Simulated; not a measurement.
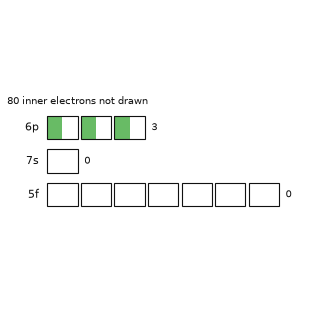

Figure 1. The outer shells as the input fills them: a box for each of the 2l + 1 orbitals, shaded by the share of the shell that is filled, with the electron count at the right.

## At²⁺: atomic calculation

The astatine ion At²⁺ in the configuration [Xe] 4f14 5d10 6s2 6p3 (high spin). Computed at this level: scalar-relativistic Kohn-Sham, PBE, spin-polarised, spherical densities, finite nucleus (the in-house radial solver).

### Input
```
Z 85
configuration [Hg] 6p3 7s0 5f0
relativity scalar-relativistic
functional pbe,pbe
spin polarised
nucleus finite rms 5.5391 fm
c 137.035999084
```

Energies in input and log are in hartree, lengths in bohr (the nuclear radius in fm).

Hardware: 1 thread of Arm Neoverse N1, 45 GiB of memory available, shared host.

The run was one of a batch that the task file lists, launched with:
```bash
python <driver script> task.json out
```

### The program's output
```
1s      1   1.0000       -3523.39207340
2s      1   1.0000        -639.39648829
2p      1   3.0000        -544.15153567
3s      1   1.0000        -156.54282403
3p      1   3.0000        -129.50545809
3d      1   5.0000        -103.12676834
4s      1   1.0000         -37.40531469
4p      1   3.0000         -28.54626980
4d      1   5.0000         -18.66299986
4f      1   7.0000          -7.85115606
5s      1   1.0000          -7.55002721
5p      1   3.0000          -4.99520835
5d      1   5.0000          -2.15826401
6s      1   1.0000          -1.39783242
6p      1   3.0000          -0.88260666
7s      1   0.0000          -0.42302236
5f      1   0.0000          -0.22315244
1s      2   1.0000       -3523.38962016
2s      2   1.0000        -639.39554542
2p      2   3.0000        -544.14979691
3s      2   1.0000        -156.54138695
3p      2   3.0000        -129.50382418
3d      2   5.0000        -103.12527150
4s      2   1.0000         -37.40288580
4p      2   3.0000         -28.54368397
4d      2   5.0000         -18.66008683
4f      2   7.0000          -7.84788739
5s      2   1.0000          -7.54295182
5p      2   3.0000          -4.98806505
5d      2   5.0000          -2.14164268
6s      2   1.0000          -1.32135984
6p      2   0.0000          -0.79562140
7s      2   0.0000          -0.37186425
5f      2   0.0000          -0.16636045
Etot -22858.92953688618
Ekin 26096.324424546077
Encl -57204.23203297403
Eh 8659.485477488679
Exc -410.50740594690586
err 1.5260664235755523e-08
it 15
```

### Orbitals

| orbital | occupation | energy (eV) | ⟨r⟩ (bohr) | outer maximum (bohr) |
| --- | --- | --- | --- | --- |
| 1s up | 1 | −95876.4 | 0.01529 | 0.00930 |
| 1s down | 1 | −95876.3 | 0.01529 | 0.00930 |
| 2s up | 1 | −17398.9 | 0.06431 | 0.0543 |
| 2s down | 1 | −17398.8 | 0.06431 | 0.0543 |
| 2p up | 3 | −14807.1 | 0.05883 | 0.0456 |
| 2p down | 3 | −14807.1 | 0.05883 | 0.0456 |
| 3s up | 1 | −4259.7 | 0.1659 | 0.153 |
| 3s down | 1 | −4259.7 | 0.1659 | 0.153 |
| 3p up | 3 | −3524.0 | 0.1685 | 0.154 |
| 3p down | 3 | −3524.0 | 0.1685 | 0.154 |
| 3d up | 5 | −2806.2 | 0.1528 | 0.126 |
| 3d down | 5 | −2806.2 | 0.1528 | 0.126 |
| 4s up | 1 | −1017.9 | 0.3633 | 0.343 |
| 4s down | 1 | −1017.8 | 0.3633 | 0.343 |
| 4p up | 3 | −776.784 | 0.3884 | 0.364 |
| 4p down | 3 | −776.713 | 0.3884 | 0.364 |
| 4d up | 5 | −507.846 | 0.4064 | 0.368 |
| 4d down | 5 | −507.767 | 0.4063 | 0.368 |
| 4f up | 7 | −213.641 | 0.4177 | 0.328 |
| 4f down | 7 | −213.552 | 0.4177 | 0.328 |
| 5s up | 1 | −205.447 | 0.7887 | 0.736 |
| 5s down | 1 | −205.254 | 0.7887 | 0.736 |
| 5p up | 3 | −135.927 | 0.8950 | 0.820 |
| 5p down | 3 | −135.732 | 0.8942 | 0.820 |
| 5d up | 5 | −58.729 | 1.122 | 0.965 |
| 5d down | 5 | −58.277 | 1.113 | 0.964 |
| 6s up | 1 | −38.037 | 1.893 | 1.70 |
| 6s down | 1 | −35.956 | 1.875 | 1.68 |
| 6p up | 3 | −24.017 | 2.343 | 2.08 |
| 6p down | 0 | −21.650 | 2.359 | 2.06 |
| 7s up | 0 | −11.511 | 4.301 | 4.03 |

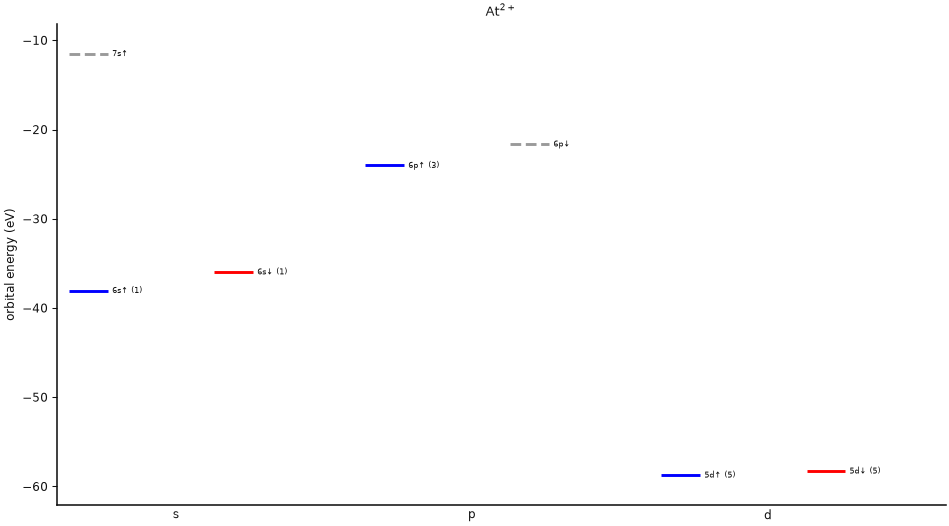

Figure 2. The outer levels are drawn (occupations in brackets, up spins at the left of each column and down spins at the right, empty levels dashed). The highest occupied level is 6p up at −24.0 eV. From the top down the occupied levels run 6p up (−24.0 eV), 6s down (−36.0 eV), 6s up (−38.0 eV), 5d down (−58.3 eV), 5d up (−58.7 eV). The lowest empty level drawn is 6p down at −21.6 eV. The largest exchange splitting (down less up) among the shells drawn in both spins is that of 6p, 2.37 eV. The semi-empirical ionisation energy (NIST) is 26.6 eV; minus the highest level, 24.0 eV, lies 9.6 % below it.

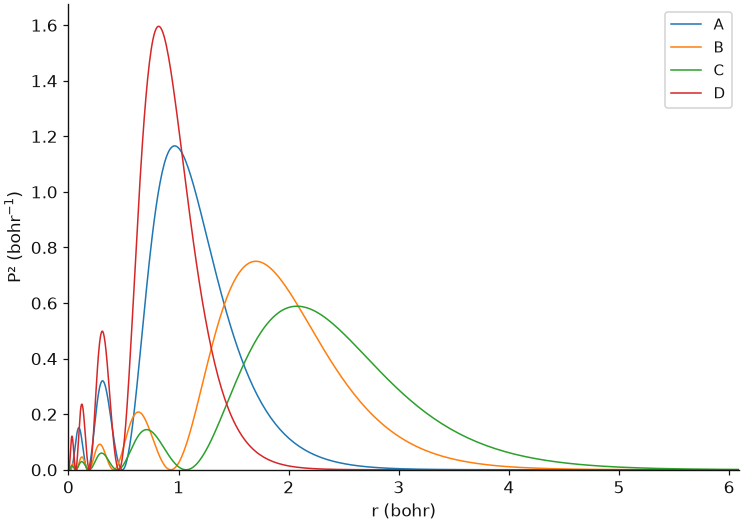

Figure 3. The radial probability densities P² of 5p up, 6s up, 5d up and 6p up. A is 5d up; B is 6s up; C is 6p up; D is 5p up. 5p up: outer maximum at 0.820 bohr, ⟨r⟩ = 0.895 bohr, 3 nodes, eigenvalue −135.9 eV; 5d up: outer maximum at 0.965 bohr, ⟨r⟩ = 1.12 bohr, 2 nodes, eigenvalue −58.7 eV; 6s up: outer maximum at 1.70 bohr, ⟨r⟩ = 1.89 bohr, 5 nodes, eigenvalue −38.0 eV; 6p up: outer maximum at 2.08 bohr, ⟨r⟩ = 2.34 bohr, 4 nodes, eigenvalue −24.0 eV. The innermost lobes are too small to be seen at this scale.

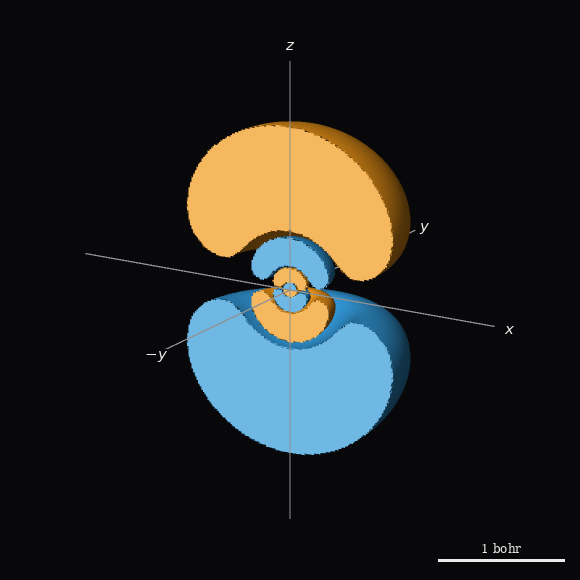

Figure 4. The 5p(z) orbital of down spin. The surface of constant |ψ| that holds about 85 % of the electron is drawn, orange where ψ is positive and blue where it is negative, with the half in front of the xz plane cut away and the cut face painted. The radial function comes from the spherical calculation and is multiplied by a real spherical harmonic; the overall sign is chosen so that the largest lobe of P(r) is positive; at the scalar-relativistic level it is the large component. It has the nodal plane xy and 3 radial nodes, at r = 0.0662, 0.190 and 0.459 bohr. The outermost maximum of P² lies at 0.820 bohr, ⟨r⟩ = 0.894 bohr, 90 % of the charge lies within 1.28 bohr, and the eigenvalue is −135.7 eV, with 3 electrons in the shell for this spin.

### Results in brief

| quantity | value |
| --- | --- |
| outcome | converged |
| total energy | −22858.9295 hartree |
| kinetic energy | 26096.3244 hartree |
| electron–nucleus energy | −57204.2320 hartree |
| Hartree energy | 8659.4855 hartree |
| exchange–correlation energy | −410.507406 hartree |
| radius at density 0.001 e/bohr³ | 4.01 bohr |
| SCF iterations | 15 |

The run behind this took 0.41 s on one thread of Arm Neoverse N1. The machine was shared with other jobs.
